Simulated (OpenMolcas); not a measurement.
# [SiH3]− (SMILES [SiH3-]), step by step, part 3 of 3

OpenMolcas 26.06. The steps go on from the part before.

## Step 6: The energy along one coordinate at MC-PDFT[tPBE](2,2)/ANO-R1 (sfX2C) (run 5)

Input file step5.input:

```
>>> EXPORT MOLCAS_PRINT=2
>>> COPY $CurrDir/step2.RasOrb $Project.RasOrb
>>> ForEach K in (1, 2, 3, 4, 5, 6, 7, 8, 9)
&GATEWAY
Coord = $CurrDir/point$K.xyz
Basis = ANO-R1
Group = NoSym
&SEWARD
&RASSCF
FileOrb = $Project.RasOrb
Spin = 1
Nactel = 2 0 0
Inactive = 8
Ras2 = 2
OrbListing = Nothing
&MCPDFT
KSDFT = T:PBE
>>> EndDo
```

Launch:

```sh
$ export MOLCAS_MEM=1860
$ pymolcas step5.input > step5.log
```

What it wrote:

```text
--- Start Module: gateway ---

                                              &GATEWAY

                       available to each process: 1.9 GB of memory, 1 thread

++    Symmetry information:
      ---------------------

                    Character Table for C1

                             E
                    a        1  x, y, xy, Rz, z, xz, Ry, yz, Rx, I
--

++    Basis set information:
      ----------------------

      Basis set label: SI.ANO-R...4S3P1D.

      Electronic valence basis set:
      ------------------
      Associated Effective Charge  14.000000 au
      Associated Actual Charge     14.000000 au
      Nuclear Model: Finite nucleus - Gaussian distribution
        Gaussian exponent, Xi/bohr**(-2):  4.34677E+08

      Shell  nPrim  nBasis  Cartesian Spherical Contaminant
         s      16       4        X
         p      11       3        X
         d       7       1                 X

      Basis set label: H.ANO-R...2S1P.

      Electronic valence basis set:
      ------------------
      Associated Effective Charge   1.000000 au
      Associated Actual Charge      1.000000 au
      Nuclear Model: Finite nucleus - Gaussian distribution
        Gaussian exponent, Xi/bohr**(-2):  2.12482E+09

      Shell  nPrim  nBasis  Cartesian Spherical Contaminant
         s       7       2        X
         p       4       1        X
--

++    Molecular structure info:
      -------------------------

                    ************************************************
                    **** Cartesian Coordinates / bohr, angstrom ****
                    ************************************************

     Center  Label                x              y              z                     x              y              z
        1      SI1              0.998505       0.031415      -0.306457              0.528386       0.016624      -0.162170
        2      H2               0.806157       1.175977       2.052054              0.426600       0.622300       1.085900
        3      H3              -0.585464      -2.298618       0.463984             -0.309814      -1.216376       0.245530
        4      H4              -1.283339       1.473087      -1.423096             -0.679114       0.779524      -0.753070

                    ***************************************
                    *    InterNuclear Distances / bohr    *
                    ***************************************

               1 SI1           2 H2            3 H3            4 H4
    1 SI1      0.000000
    2 H2       2.628610        0.000000
    3 H3       2.920888        4.065879        0.000000
    4 H4       2.920978        4.065825        4.274793        0.000000

                    *******************************************
                    *    InterNuclear Distances / angstrom    *
                    *******************************************

               1 SI1           2 H2            3 H3            4 H4
    1 SI1      0.000000
    2 H2       1.391001        0.000000
    3 H3       1.545667        2.151571        0.000000
    4 H4       1.545715        2.151542        2.262123        0.000000

                    **************************************
                    *    Valence Bond Angles / degree    *
                    **************************************
                          Atom centers                 Phi
                      2 H2       1 SI1      3 H3        94.07
                      2 H2       1 SI1      4 H4        94.07
                      3 H3       1 SI1      4 H4        94.07
--

            Nuclear Potential Energy             15.63781746 au

--- Stop Module: gateway /rc=_RC_ALL_IS_WELL_ ---

--- Start Module: seward ---

                                              &SEWARD

                       available to each process: 1.9 GB of memory, 1 thread

               SEWARD will generate:
                  Multipole Moment integrals up to order  2
                  Kinetic Energy integrals
                  Nuclear Attraction integrals (finite nuclei - Gaussian type)
                  One-Electron Hamiltonian integrals
                  Velocity integrals
                  Relativistic X2C integrals
                  Orbital angular momentum around (  0.8666   0.0397  -0.2410 )
                  Velocity quadrupole around (  0.8666   0.0397  -0.2410 )
                  Atomic mean-field integrals
                  Two-Electron Repulsion integrals

                   Integrals are discarded if absolute value <: 1.00E-14
                   Integral cutoff threshold is set to       <: 1.00E-16

            Nuclear Potential Energy             15.63781746 au

      Basis set specifications :
      Symmetry species         a
      Basis functions           33

--- Stop Module: seward /rc=_RC_ALL_IS_WELL_ ---
--- Module seward spent 1 second ---

--- Start Module: rasscf ---

                                              &RASSCF

                       available to each process: 1.9 GB of memory, 1 thread

      Header of the ONEINT file:
      --------------------------

      OrdInt status: non-squared

      Cartesian coordinates in angstrom:
      -----------------------------------------------------
      No.  Label        X            Y            Z
      -----------------------------------------------------
       1   SI1        0.52838600   0.01662400  -0.16217000
       2   H2         0.42660000   0.62230000   1.08590000
       3   H3        -0.30981400  -1.21637600   0.24553000
       4   H4        -0.67911400   0.77952400  -0.75307000
      -----------------------------------------------------
      Nuclear repulsion energy =   15.63781746

[... 77 lines left out ...]
      Convergence after 14 iterations
[... 12 lines left out ...]
      conf/sym  11     Coeff  Weight
[... 14 lines left out ...]
      RASSCF energy for state  1                   -291.23627966
[... 42 lines left out ...]
      Dipole Moment (debye):
[... 108 lines left out ...]
      Wave function energy weight                0.00
[... 214 lines left out ...]
      Nuclear repulsion energy =   15.07974125
[... 89 lines left out ...]
      printout of CI-coefficients larger than  0.05 for root  1
[... 9 lines left out ...]
      *                                                    Final results                                                     *
[... 19 lines left out ...]
::    RASSCF root number  1 Total energy:   -291.24609505
[... 83 lines left out ...]
      Spin density orbitals for root   1 are written to the SPDORB.1 file
[... 117 lines left out ...]
      Total MCPDFT energy for state   1                                  -291.71396620
[... 229 lines left out ...]
      Convergence after 11 iterations
[... 12 lines left out ...]
      conf/sym  11     Coeff  Weight
[... 14 lines left out ...]
      RASSCF energy for state  1                   -291.24422675
[... 42 lines left out ...]
      Dipole Moment (debye):
[... 109 lines left out ...]
      Wave function energy weight                0.00
[... 212 lines left out ...]
      Nuclear repulsion energy =   14.06819619
[... 89 lines left out ...]
      printout of CI-coefficients larger than  0.05 for root  1
[... 9 lines left out ...]
      *                                                    Final results                                                     *
[... 19 lines left out ...]
::    RASSCF root number  1 Total energy:   -291.23240462
[... 83 lines left out ...]
      Spin density orbitals for root   1 are written to the SPDORB.1 file
[... 117 lines left out ...]
      Total MCPDFT energy for state   1                                  -291.69862990
[... 229 lines left out ...]
      Convergence after 13 iterations
[... 12 lines left out ...]
      conf/sym  11     Coeff  Weight
[... 14 lines left out ...]
      RASSCF energy for state  1                   -291.21300789
[... 42 lines left out ...]
      Dipole Moment (debye):
[... 109 lines left out ...]
      Wave function energy weight                0.00
[... 212 lines left out ...]
      Nuclear repulsion energy =   12.97580660
[... 89 lines left out ...]
      printout of CI-coefficients larger than  0.05 for root  1
[... 9 lines left out ...]
      *                                                    Final results                                                     *
[... 19 lines left out ...]
::    RASSCF root number  1 Total energy:   -291.19156226
[... 83 lines left out ...]
      Spin density orbitals for root   1 are written to the SPDORB.1 file
[... 117 lines left out ...]
      Total MCPDFT energy for state   1                                  -291.65615602
[... 229 lines left out ...]
      Convergence after 13 iterations
[... 12 lines left out ...]
      conf/sym  11     Coeff  Weight
[... 14 lines left out ...]
      RASSCF energy for state  1                   -291.17199588
[... 42 lines left out ...]
      Dipole Moment (debye):
[... 109 lines left out ...]
      Wave function energy weight                0.00
[... 212 lines left out ...]
      Nuclear repulsion energy =   12.07433516
[... 89 lines left out ...]
      printout of CI-coefficients larger than  0.05 for root  1
[... 9 lines left out ...]
      *                                                    Final results                                                     *
[... 19 lines left out ...]
::    RASSCF root number  1 Total energy:   -291.15383988
[... 83 lines left out ...]
      Spin density orbitals for root   1 are written to the SPDORB.1 file
[... 117 lines left out ...]
      Total MCPDFT energy for state   1                                  -291.62277587
[... 229 lines left out ...]
      Convergence after 16 iterations
[... 12 lines left out ...]
      conf/sym  11     Coeff  Weight
[... 14 lines left out ...]
      RASSCF energy for state  1                   -291.13794915
[... 42 lines left out ...]
      Dipole Moment (debye):
[... 13 lines left out ...]
      LoProp population analysis for root number:  1
      -----------------------------------------------

++    LoProp analysis:
      ----------------

++    Static properties:
      ------------------

      LoProp Charges per center

                   SI1      H2       H3       H4
      Nuclear     14.0000   1.0000   1.0000   1.0000
      Electronic -13.9232  -1.8341  -1.1214  -1.1214

      Total        0.0768  -0.8341  -0.1214  -0.1214
--

      Natural Bond Order analysis for root number:  1

++    Natural Bond Order analysis
      ---------------------------
      Based on LoProp computed density
      -------------------------------------------------------------------------------------
      Atom A       Atom B       Bond Order
        SI1          H3             0.804
      -------------------------------------------------------------------------------------
      NBO located      1.608 electrons involved in    1 bonds.
      NBO located      0.974 non-bonded electrons on atom SI1
      NBO located      0.998 non-bonded electrons on atom SI1
      NBO located      1.000 non-bonded electrons on atom SI1
      NBO located      1.000 non-bonded electrons on atom SI1
      NBO located      1.000 non-bonded electrons on atom SI1
      NBO located      0.916 non-bonded electrons on atom H2
      The remaining    2.261 electrons are to be considered as diffuse
--

--

      Average orbitals are written to the RASORB file
      Natural orbitals for root   1 are written to the RASORB.1 file
      Spin density orbitals for root   1 are written to the SPDORB.1 file

--- Stop Module: rasscf /rc=_RC_ALL_IS_WELL_ ---
--- Module rasscf spent 1 second ---

--- Start Module: mcpdft ---

                                              &MCPDFT

                       available to each process: 1.9 GB of memory, 1 thread

 ###############################################################################
 ###    WARNING: Deprecation warning: KSDF should be replaced                ###
 ###    with FUNC keyword                                                    ###
 ###############################################################################

++    Wave function specifications:
      -----------------------------

      Number of closed shell electrons          16
      Number of electrons in active shells       2
      Max number of holes in RAS1 space          0
      Max nr of electrons in RAS3 space          0
      Number of inactive orbitals                8
      Number of active orbitals                  2
      Number of secondary orbitals              23
      Spin quantum number                      0.0
      State symmetry                             1
      Number of CSFs                             3
      Number of RASSCF root(s) available         1
--

++    Orbital specifications:
      -----------------------

      Symmetry species                           1
                                                 a
      Frozen orbitals                            0
      Inactive orbitals                          8
      Active orbitals                            2
      RAS1 orbitals                              0
      RAS2 orbitals                              2
      RAS3 orbitals                              0
      Secondary orbitals                        23
      Deleted orbitals                           0
      Number of basis functions                 33
--

++    MCPDFT specifications:
      ----------------------

      Cholesky decomposition                     Off
      Type of calculation                        MC-PDFT
      On-Top Functional                          T:PBE
      Exchange scaling factor                    1.00
      Correlation scaling factor                 1.00
      Wave function energy weight                0.00
--

      Numerical integration parameters
      --------------------------------
      Radial quadrature type:                         MHL
      Size of radial grid:                            75
      Lebedev angular grid:                           29
      Angular grid pruned with the crowding factor:  3.00E+00
                                 and fading factor:  6.00E+00
      Screening threshold for integral computation:   1.00E-11
      Radial quadrature accuracy:                     1.00E-25
      Maximum batch size:                             128
      AO values are stored on disk

++    DFT functional specifications:
      ------------------------------
      Using Libxc version: 6.2.2
      Please cite the following reference:
      S. Lehtola, C. Steigemann, M. J.T. Oliveira, and M. A.L. Marques.,  SoftwareX 7, 1–5 (2018) doi:10.1016/j.softx.2017.11.002

      * Perdew, Burke & Ernzerhof
        - J. P. Perdew, K. Burke, and M. Ernzerhof.,  Phys. Rev. Lett. 77, 3865 (1996) doi:10.1103/PhysRevLett.77.3865
        - J. P. Perdew, K. Burke, and M. Ernzerhof.,  Phys. Rev. Lett. 78, 1396 (1997) doi:10.1103/PhysRevLett.78.1396
      * Perdew, Burke & Ernzerhof
        - J. P. Perdew, K. Burke, and M. Ernzerhof.,  Phys. Rev. Lett. 77, 3865 (1996) doi:10.1103/PhysRevLett.77.3865
        - J. P. Perdew, K. Burke, and M. Ernzerhof.,  Phys. Rev. Lett. 78, 1396 (1997) doi:10.1103/PhysRevLett.78.1396
--
   File JOBOLD not found -- use JOBIPH.
      The MO-coefficients are taken from the file:
      JOBIPH
 Reference MC-SCF energies taken from JOBIPH

++    MC-PDFT RESULTS, STATE 0001
      ---------------------------

      MCSCF reference energy                                             -291.13794915

      Integrated total density:                                                 18.000
      Integrated alpha density before functional transformation:                 9.000
      Integrated  beta density before functional transformation:                 9.000
      Integrated alpha density  after functional transformation:                 9.426
      Integrated  beta density  after functional transformation:                 8.574
      Integrated alpha tau     before functional transformation:                 0.000
      Integrated  beta tau     before functional transformation:                 0.000
      Integrated alpha tau      after functional transformation:                 0.000
      Integrated  beta tau      after functional transformation:                 0.000
      NOTE:
      Densities after transformation are intermediate quantities
      and should not be interpreted as real spin densities

      Exchange energy scaling factor                                          1.000000
      Correlation energy scaling factor                                       1.000000

      Integrated alpha exchange energy                                      -10.822331
      Integrated beta  exchange energy                                      -10.564426
      Integrated  correlation   energy                                       -0.585492

      Nuclear Repulsion energy                                             11.62965609
      CASSCF contribution energy                                         -269.63285893
      On-top energy                                                       -21.97224926

      Total MCPDFT energy for state   1                                  -291.60510818
--

::    MCPDFT root number  1 Total energy:   -291.60510818

--- Stop Module: mcpdft /rc=_RC_ALL_IS_WELL_ ---

>>> END FOREACH

.##################.
.# Happy landing! #.
.##################.

    Timing: Wall=36.55 User=29.84 System=6.08
```

It took 37 s on 1 thread of Intel Xeon Platinum 8259CL at 2.50GHz (Skylake/Cascade Lake), shared host; peak memory 0.38 GiB.

The scan, from its lowest point:

```tsv
H2–Si1 (Å)	energy (kJ/mol)
1.391	24.4
1.546	0.0
1.700	6.5
1.932	40.3
2.241	94.4
2.628	151.8
3.091	199.7
3.709	239.4
4.637	285.8
```

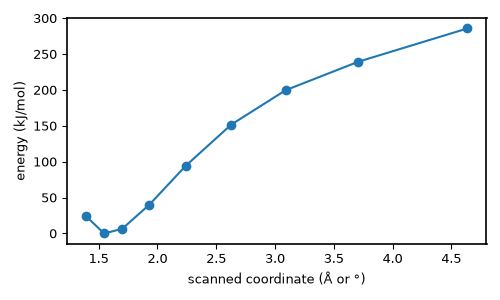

Energy along the scan.

## Step 7: Results

This closing draws on all 3 parts.

```
                                                               quantity          value
                                         run 1, HF/ANO-R0: total energy  -291.03087 Eh
                                          run 1, HF/ANO-R0: HOMO energy       -2.87 eV
                                          run 1, HF/ANO-R0: LUMO energy       10.14 eV
run 1, HF/ANO-R0: HOMO–LUMO gap (to an unbound level, set by the basis)       13.01 eV
                                run 2, CASSCF(2,2)/ANO-R1: total energy  -291.24609 Eh
                   run 3, CASPT2(2,2)/ANO-R1: lowest energy of the scan  -291.35660 Eh
                run 4, SC-NEVPT2(2,2)/ANO-R1: lowest energy of the scan  -291.35223 Eh
            run 5, MC-PDFT[tPBE](2,2)/ANO-R1: lowest energy of the scan  -291.71397 Eh
```

In words: Mulliken charges (run 1, HF/ANO-R0) run from -0.29 on H4 to -0.13 on Si1; they depend strongly on the basis. Mulliken charges (run 2, CASSCF(2,2)/ANO-R1) run from -0.50 on Si1 to -0.15 on H2; they depend strongly on the basis.
